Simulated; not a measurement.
# Neighbours in Ba₂ZrO₄, shell by shell

Ba₂ZrO₄ in the tetragonal space group I4/mmm; a = 4.172 Å and c = 13.325 Å. Cell and atoms were relaxed with PBEsol.

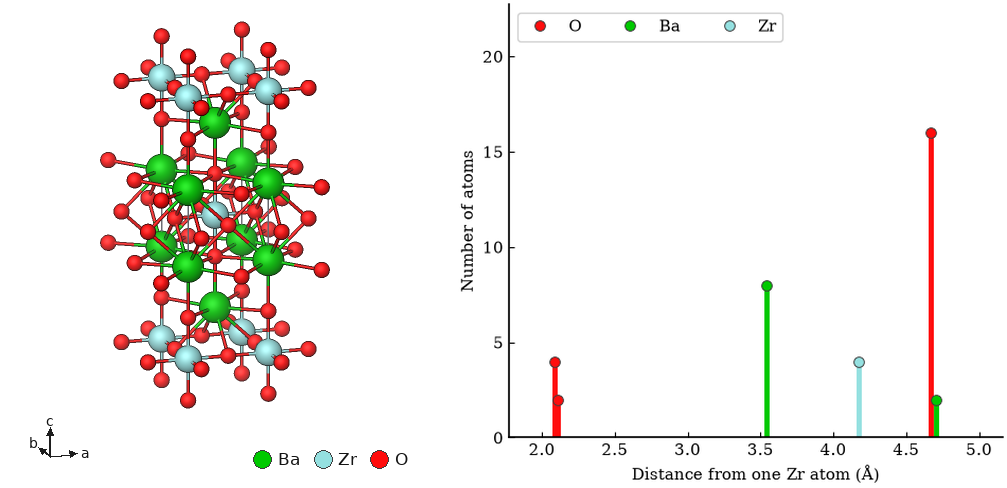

Counting outward from one Zr, the atoms come in shells: 4 O at 2.09 Å, 2 O at 2.11 Å, 8 Ba at 3.54 Å and 4 Zr at 4.17 Å. A pair distribution function has its peaks at these distances, each broadened by the atoms' motion. The nearest other Zr atoms lie 4.17 Å away, 2.00 times as far as the first shell.

| distance (Å) | element | atoms |
| --- | --- | --- |
| 2.086 | O | 4 |
| 2.109 | O | 2 |
| 3.542 | Ba | 8 |
| 4.172 | Zr | 4 |
| 4.670 | O | 16 |
| 4.703 | Ba | 2 |

The run says nothing on whether this crystal structure is the stable one.

Measured cost: 32 s on 4 threads of Intel Xeon Platinum 8259CL at 2.50GHz (Skylake/Cascade Lake), shared host (cell relaxation, PBEsol, Ba2ZrO4, 7 atoms, k-mesh 9×9×9, cutoff 420 eV).
